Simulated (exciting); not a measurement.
# Electron–core-hole interaction in the Zr L₃ spectrum of ZrPbO3

Aim: the Zr L₃ absorption edge of ZrPbO3 with the electron–hole interaction treated explicitly, and what each term of the kernel does.

Program: exciting sodium. Level of theory: X-ray absorption, core-level Bethe-Salpeter equation, exchange and statically screened direct term, Tamm-Dancoff, all-electron LAPW+lo LDA. Results are calculated unless marked as measured.

### 1. Starting point

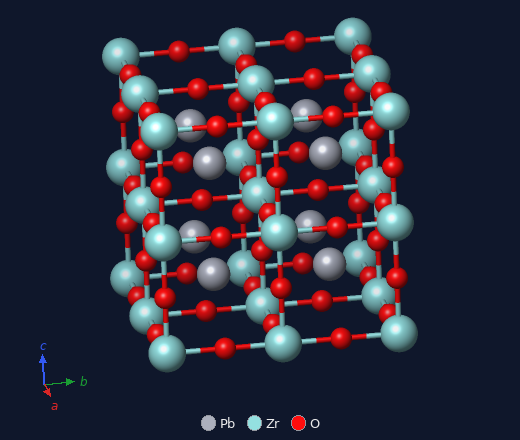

The starting structure, seen slightly off an axis (lead light grey, zirconium light teal, oxygen red). 2×2×2 cells are drawn. Some periodic images of atoms are drawn too.

As a file:

```xyz
5
Lattice="4.2089 0.0000 0.0000 0.0000 4.2089 0.0000 0.0000 0.0000 4.2089" Properties=species:S:1:pos:R:3 pbc="T T T"
Pb    2.1045    2.1045    2.1045
Zr    0.0000    0.0000    0.0000
O     0.0000    2.1045    0.0000
O     0.0000    0.0000    2.1045
O     2.1045    0.0000    0.0000
```

Differences between curves are given as r.m.s. difference over r.m.s. height.

### 2. The self-consistent potential

The species files are the program's own, with muffin-tin radii set in the input.

File input.xml:

```
<input>
  <title>ZrPbO3</title>
  <structure speciespath="." autormt="false" epslat="1.0e-5">
    <crystal>
      <basevect>7.9537306454 0.0000000000 0.0000000000</basevect>
      <basevect>0.0000000000 7.9537306454 0.0000000000</basevect>
      <basevect>0.0000000000 0.0000000000 7.9537306454</basevect>
    </crystal>
    <species speciesfile="Pb.xml" rmt="2.300">
      <atom coord="0.5000000000 0.5000000000 0.5000000000"/>
    </species>
    <species speciesfile="Zr.xml" rmt="2.236">
      <atom coord="0.0000000000 0.0000000000 0.0000000000"/>
    </species>
    <species speciesfile="O.xml" rmt="1.621">
      <atom coord="0.0000000000 0.5000000000 0.0000000000"/>
      <atom coord="0.0000000000 0.0000000000 0.5000000000"/>
      <atom coord="0.5000000000 0.0000000000 0.0000000000"/>
    </species>
  </structure>
  <groundstate do="fromscratch" xctype="LDA_PW" ngridk="4 4 4" rgkmax="7" gmaxvr="14" nempty="8" swidth="0.001" maxscl="100" epsengy="1e-5"/>
</input>
```

On the command line:

```sh
$ OMP_NUM_THREADS=1 mpirun -n 2 exciting
```

Numbers of over 12 decimals in the logs are rounded to 6 here.

Output:

```text
EXCITING SODIUM started
********************************************************************************
* Ground-state run starting from atomic densities                              *
********************************************************************************
+ Starting initialization                                                      +
[... lattice and species ...]
 Spin treatment                             :    spin-unpolarised
 Number of Bravais lattice symmetries       :      48
[...]
+ Self-consistent loop stopped                                                 +
 STATE.OUT is written
********************************************************************************
* Groundstate module stopped                                                   *
********************************************************************************
 Total time spent (seconds)                 :        91.04
- CAUTION! Warnings have been written in file WARNING.OUT !                    -
| EXCITING SODIUM stopped                                                      =
[key lines of the parts left out:]
Total energy                               :    -24737.38166410
Fermi energy                               :         0.23667075
```

Run time: 93 s. Hardware: 2 MPI ranks of Arm Neoverse V1, shared host.

The warnings file holds hints only, no warning.

The mesh shows a gap of 2.16 eV. Core levels (Dirac, from the valence top):

```
atom  level  energy (eV)
  Zr  2s1/2      -2457.8
  Zr  2p1/2      -2250.9
  Zr  2p3/2      -2165.2
  Zr  3s1/2       -395.9
  Zr  3p1/2       -318.8
  Zr  3p3/2       -305.1
  Zr  3d3/2       -168.8
  Zr  3d5/2       -166.3
```

### 3. A richer basis for the empty states

Each species file gets more local orbitals, built from u and its energy derivative at 0.15 Ha and u at 0.9 Ha.

input.xml is that of step 2.

File SPECIES.xml, added lines:

```
<lo l="L">  <!-- L = 0, 1, 2, and 3 from Cs on -->
  <wf matchingOrder="0" trialEnergy="0.1500" searchE="false"/>
  <wf matchingOrder="1" trialEnergy="0.1500" searchE="false"/>
  <wf matchingOrder="0" trialEnergy="0.9000" searchE="false"/>
</lo>
```

On the command line:

```sh
$ OMP_NUM_THREADS=1 mpirun -n 2 exciting
```

Output:

```text
EXCITING SODIUM started
********************************************************************************
* Ground-state run starting from atomic densities                              *
********************************************************************************
+ Starting initialization                                                      +
[... lattice and species ...]
 Spin treatment                             :    spin-unpolarised
 Number of Bravais lattice symmetries       :      48
[...]
+ Self-consistent loop stopped                                                 +
 STATE.OUT is written
********************************************************************************
* Groundstate module stopped                                                   *
********************************************************************************
 Total time spent (seconds)                 :       101.36
- CAUTION! Warnings have been written in file WARNING.OUT !                    -
| EXCITING SODIUM stopped                                                      =
[key lines of the parts left out:]
Total energy                               :    -24737.38289791
Fermi energy                               :         0.23688655
```

It took 1.7 min on 2 MPI ranks.

Against the first ground state the total energy moves by -7 meV an atom and the gap by 0.00 eV.

### 4. Screening, kernels and BSE for Zr atom 2

The absorber has 6 O at 2.10 Å (octahedral, site symmetry m-3m).

input.xml, as its differences from that of step 3:

```diff
@@ -20,3 +20,19 @@
   </structure>
-  <groundstate do="fromscratch" xctype="LDA_PW" ngridk="4 4 4" rgkmax="7" gmaxvr="14" nempty="8" swidth="0.001" maxscl="100" epsengy="1e-5"/>
+  <groundstate do="skip" xctype="LDA_PW" ngridk="4 4 4" rgkmax="7" gmaxvr="14" nempty="8" swidth="0.001" maxscl="100" epsengy="1e-5"/>
+  <xs xstype="BSE" ngridk="3 3 3" ngridq="3 3 3" vkloff="0.097 0.273 0.493" rgkmax="7" nempty="36" gqmax="3" lmaxapwwf="5" lmaxemat="3" broad="0.02903" tevout="true">
+    <energywindow intv="79.209 80.826" points="439"/>
+    <screening screentype="full" nempty="58"/>
+    <BSE xas="true" xasspecies="2" xasatom="1" xasedge="L3" bsetype="singlet" nstlxas="1 32"/>
+    <qpointset>
+      <qpoint>0 0 0</qpoint>
+    </qpointset>
+    <plan>
+      <doonly task="xsgeneigvec"/>
+      <doonly task="writepmatxs"/>
+      <doonly task="scrgeneigvec"/>
+      <doonly task="scrwritepmat"/>
+      <doonly task="screen"/>
+      <doonly task="scrcoulint"/>
+    </plan>
+  </xs>
 </input>
```

File input.xml for the exchange start (cutoff and plan only):

```
  gqmax="2"
  <plan>
    <doonly task="exccoulint"/>
  </plan>
```

File input.xml for the last start (plan only):

```
  <plan>
    <doonly task="bse"/>
  </plan>
```

On the command line:

```sh
$ OMP_NUM_THREADS=1 mpirun -n 2 exciting
$ OMP_NUM_THREADS=1 mpirun -n 2 exciting
$ OMP_NUM_THREADS=2 exciting
```

Output:

```text
| EXCITING SODIUM started for task xsgeneigvec ( 301)                          =
One-shot GS runs for BSE calculations
One-shot GS runs for k+qmt/2 grids
Info(xsgeneigvec): Generating eigenvectors for Q-point      1
Info(xsgeneigvec): Generation of eigenvectors finished
| EXCITING SODIUM started for task writepmatxs ( 320)                          =
Info(writepmatxs): Momentum matrix elements finished
| EXCITING SODIUM started for task scrgeneigvec ( 401)                         =
One-shot GS runs for BSE calculations
One-shot GS runs for k+qmt/2 grids
[...]
Info(setup_bse_block): Setting up RR part of hamiltonian
Info(setup_bse_block): Singlet spin state
Info(bse): Diagonalizing RR Hamiltonian (TDA)
Info(bse): Invoking Lapack routine ZHEEVR
      3456 eigen solutions found in the interval:
         i1=       1 i2=    3456
Info(bse): Writing excition energies and oscillator strengths to text file.
Info(makespectrum_dist): Making spectrum using formula for coupling with time reversed AR basis.
Info(makespectrum_dist): Using formalism for vanishing momentum transfer.
Info(writederived): Writing quantities derived from the macroscopic dielectric function.
Info(bselauncher): Spectrum finished for iqmt=  1
Info(bselauncher): All done for BSE type singlet
```

Wall time 16 min (2 MPI ranks).

Wall time by task: xsgeneigvec 20 s, writepmatxs 10 s, scrgeneigvec 16 s, scrwritepmat 5.9 s, screen 71 s, scrcoulint 3.3 min, exccoulint 9.6 min, bse 41 s.

The Zr L₃ spectrum of Zr atom 2 (energy from the Kohn–Sham onset, core level to the lowest empty state found on the meshes used, 2167.38 eV; the ground-state mesh sets it, and the shifted mesh has its lowest transition 0.21 eV above it; Im ε scaled to the maximum of the singlet run; cut below the end of the band set):

```
E (eV)  Im ε
  -7.0  0.02
  -6.0  0.03
  -5.0  0.05
  -4.0  0.08
  -3.0  0.17
  -2.0  0.47
  -1.0  0.97
   0.0  0.42
   1.0  0.40
   2.0  0.80
   3.0  0.40
   4.0  0.16
   5.0  0.10
   6.0  0.09
   7.0  0.07
   8.0  0.06
   9.0  0.06
  10.0  0.05
  11.0  0.06
  12.0  0.07
  13.0  0.08
  14.0  0.08
  15.0  0.08
  16.0  0.07
  17.0  0.06
  18.0  0.06
  19.0  0.05
  20.0  0.05
  21.0  0.05
```

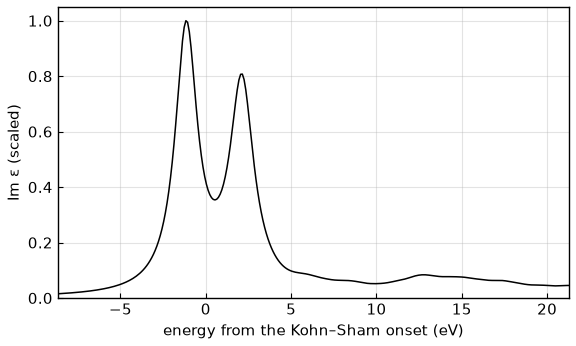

The Zr L₃ edge of Zr atom 2.

Maxima (height): -1.2 eV (1.00) and 2.1 eV (0.81).

The Hamiltonian has 3456 rows. The lowest groups of eigenvalues and the brightest ones, on the scale above (the program counts from the shifted mesh's onset, 0.21 eV higher). Core spinors bring spin-forbidden partners, so dark means forbidden by spin or by symmetry, and the shifted mesh splits states that symmetry would keep together:

```
energy (eV)  states within 10 meV  relative strength
     -1.159                     2               0.88
     -1.146                     6               1.00
     -1.126                     4               0.22
     -0.189                     4             0.0023
      0.245                     4             0.0031
      0.320                     4             6.3e-4
      1.988                     8               0.18
      2.089                     4               0.41
      2.127                     8               0.37
      2.146                     8               0.17
```

### 5. Independent particles

input.xml, as its differences from that of step 4:

```diff
@@ -24,3 +24,3 @@
     <screening screentype="full" nempty="58"/>
-    <BSE xas="true" xasspecies="2" xasatom="1" xasedge="L3" bsetype="singlet" nstlxas="1 32"/>
+    <BSE xas="true" xasspecies="2" xasatom="1" xasedge="L3" bsetype="IP" nstlxas="1 32"/>
     <qpointset>
@@ -29,8 +29,3 @@
     <plan>
-      <doonly task="xsgeneigvec"/>
-      <doonly task="writepmatxs"/>
-      <doonly task="scrgeneigvec"/>
-      <doonly task="scrwritepmat"/>
-      <doonly task="screen"/>
-      <doonly task="scrcoulint"/>
+      <doonly task="bse"/>
     </plan>
```

On the command line:

```sh
$ OMP_NUM_THREADS=2 exciting
```

Output:

```text
| EXCITING SODIUM started for task bse ( 445)                                  =
Info(bselauncher): Init time:    1.916681
Info(bselauncher): Setting up and diagonalizing BSE Hamiltonian.
Info(bselauncher): Using momentum transfer vectors from list :   1 to  1
Info(bselauncher): Distributing qmt-points over   1 processes.
Info(bselauncher): BSE type: IP
Info(bselauncher): Momentum transfer list index: iqmt=  1
Info(bselauncher): Momentum transfer: vqmtl=   0.000   0.000   0.000
Info(bse): Inspecting occupations...
Info(setranges_modxs): Number of non-reduced k-points:       27
[...]
highest unoccupied state:  54
  Opening gap with a scissor of:      0.000/H      0.000/eV
Info(select_transitions): Number of participating transitions:    3456
Info(bse): Selecting transitions...
Info(bse):bsegap (eV):  2167.588962
Info(bse): IP requested, nothing much to do
Info(bse): Writing excition energies and oscillator strengths to text file.
Info(makespectrum_dist): Making spectrum using formula for coupling with time reversed AR basis.
Info(makespectrum_dist): Using formalism for vanishing momentum transfer.
Info(writederived): Writing quantities derived from the macroscopic dielectric function.
Info(bselauncher): Spectrum finished for iqmt=  1
Info(bselauncher): All done for BSE type IP
```

Run time: 3 s. Hardware: 2 threads.

Maxima (height): 3.6 eV (0.59), 5.9 eV (0.41) and 15.7 eV (0.11). The spectrum differs from the singlet run by 92 % r.m.s. Moving the earlier curve by +4.7 eV leaves 39 %. The highest maximum lies at 3.6 eV (0.59), against -1.2 eV (1.00).

### 6. Exchange alone

input.xml, as its differences from that of step 5:

```diff
@@ -24,3 +24,3 @@
     <screening screentype="full" nempty="58"/>
-    <BSE xas="true" xasspecies="2" xasatom="1" xasedge="L3" bsetype="IP" nstlxas="1 32"/>
+    <BSE xas="true" xasspecies="2" xasatom="1" xasedge="L3" bsetype="RPA" nstlxas="1 32"/>
     <qpointset>
```

On the command line:

```sh
$ OMP_NUM_THREADS=2 exciting
```

Output:

```text
| EXCITING SODIUM started for task bse ( 445)                                  =
Info(bselauncher): Init time:    1.919127
Info(bselauncher): Setting up and diagonalizing BSE Hamiltonian.
Info(bselauncher): Using momentum transfer vectors from list :   1 to  1
Info(bselauncher): Distributing qmt-points over   1 processes.
Info(bselauncher): BSE type: RPA
Info(bselauncher): Momentum transfer list index: iqmt=  1
Info(bselauncher): Momentum transfer: vqmtl=   0.000   0.000   0.000
Info(bse): Inspecting occupations...
Info(setranges_modxs): Number of non-reduced k-points:       27
[...]
Info(setup_bse_block): Setting up RR part of hamiltonian
Info(setup_bse_block): Using RPA approximation
Info(bse): Diagonalizing RR Hamiltonian (TDA)
Info(bse): Invoking Lapack routine ZHEEVR
      3456 eigen solutions found in the interval:
         i1=       1 i2=    3456
Info(bse): Writing excition energies and oscillator strengths to text file.
Info(makespectrum_dist): Making spectrum using formula for coupling with time reversed AR basis.
Info(makespectrum_dist): Using formalism for vanishing momentum transfer.
Info(writederived): Writing quantities derived from the macroscopic dielectric function.
Info(bselauncher): Spectrum finished for iqmt=  1
Info(bselauncher): All done for BSE type RPA
```

Run time: 42 s. Hardware: 2 threads.

Maxima (height): 3.6 eV (0.59), 5.9 eV (0.41) and 15.7 eV (0.11). The spectrum is that of the independent-particle run within 1 %.

### 7. Direct term alone

input.xml, as its differences from that of step 6:

```diff
@@ -24,3 +24,3 @@
     <screening screentype="full" nempty="58"/>
-    <BSE xas="true" xasspecies="2" xasatom="1" xasedge="L3" bsetype="RPA" nstlxas="1 32"/>
+    <BSE xas="true" xasspecies="2" xasatom="1" xasedge="L3" bsetype="triplet" nstlxas="1 32"/>
     <qpointset>
```

On the command line:

```sh
$ OMP_NUM_THREADS=2 exciting
```

Output:

```text
| EXCITING SODIUM started for task bse ( 445)                                  =
Info(bselauncher): Init time:    1.911868
Info(bselauncher): Setting up and diagonalizing BSE Hamiltonian.
Info(bselauncher): Using momentum transfer vectors from list :   1 to  1
Info(bselauncher): Distributing qmt-points over   1 processes.
Info(bselauncher): BSE type: triplet
Info(bselauncher): Momentum transfer list index: iqmt=  1
Info(bselauncher): Momentum transfer: vqmtl=   0.000   0.000   0.000
Info(bse): Inspecting occupations...
[...]
Info(setup_bse_block): Setting up RR part of hamiltonian
Info(setup_bse_block): Triplet spin state
Info(bse): Diagonalizing RR Hamiltonian (TDA)
Info(bse): Invoking Lapack routine ZHEEVR
      3456 eigen solutions found in the interval:
         i1=       1 i2=    3456
Info(bse): Writing excition energies and oscillator strengths to text file.
Info(makespectrum_dist): Making spectrum using formula for coupling with time reversed AR basis.
Info(makespectrum_dist): Using formalism for vanishing momentum transfer.
Info(writederived): Writing quantities derived from the macroscopic dielectric function.
Info(bselauncher): Spectrum finished for iqmt=  1
Info(bselauncher): All done for BSE type triplet
```

Run time: 42 s. Hardware: 2 threads.

Maxima (height): -1.2 eV (1.00) and 2.1 eV (0.81). The spectrum is that of the singlet run within 1 %.

### 8. Ground state with other settings

In this try the input is made faulty on purpose, to show what that does.

File input.xml:

```
<input>
  <title>ZrPbO3</title>
  <structure speciespath="." autormt="false" epslat="1.0e-5">
    <crystal>
      <basevect>7.9537306454 0.0000000000 0.0000000000</basevect>
      <basevect>0.0000000000 7.9537306454 0.0000000000</basevect>
      <basevect>0.0000000000 0.0000000000 7.9537306454</basevect>
    </crystal>
    <species speciesfile="Pb.xml" rmt="2.300">
      <atom coord="0.5000000000 0.5000000000 0.5000000000"/>
    </species>
    <species speciesfile="Zr.xml" rmt="2.236">
      <atom coord="0.0000000000 0.0000000000 0.0000000000"/>
    </species>
    <species speciesfile="O.xml" rmt="1.621">
      <atom coord="0.0000000000 0.5000000000 0.0000000000"/>
      <atom coord="0.0000000000 0.0000000000 0.5000000000"/>
      <atom coord="0.5000000000 0.0000000000 0.0000000000"/>
    </species>
  </structure>
  <groundstate do="fromscratch" xctype="LDA_PW" ngridk="4 4 4" rgkmax="4.5" gmaxvr="14" nempty="8" swidth="0.001" maxscl="100" epsengy="1e-5"/>
</input>
```

SPECIES.xml, added lines is that of step 3.

On the command line:

```sh
$ OMP_NUM_THREADS=1 mpirun -n 2 exciting
```

Output:

```text
EXCITING SODIUM started
********************************************************************************
* Ground-state run starting from atomic densities                              *
********************************************************************************
+ Starting initialization                                                      +
[... lattice and species ...]
 Spin treatment                             :    spin-unpolarised
 Number of Bravais lattice symmetries       :      48
[...]
+ Self-consistent loop stopped                                                 +
 STATE.OUT is written
********************************************************************************
* Groundstate module stopped                                                   *
********************************************************************************
 Total time spent (seconds)                 :        39.05
- CAUTION! Warnings have been written in file WARNING.OUT !                    -
| EXCITING SODIUM stopped                                                      =
[key lines of the parts left out:]
Total energy                               :    -24737.09747007
Fermi energy                               :         0.21150187
```

Wall time 40 s (2 MPI ranks).

Against the second ground state the total energy moves by 1553 meV an atom and the gap by -0.19 eV.

(Part 1 of 2 ends here.)

[Banner, clock and machine lines of the logs are left out without a mark of their own.]

[Logs are printed without paths, hosts, clocks, repeated set-up lines and the standing remarks that a program may print on its own settings, such as how far it seeks lower states.]

[Hosts, paths, dates, database ids (printed as entryN), source tags and the programs' standing remarks are cut or masked in the printed files.]
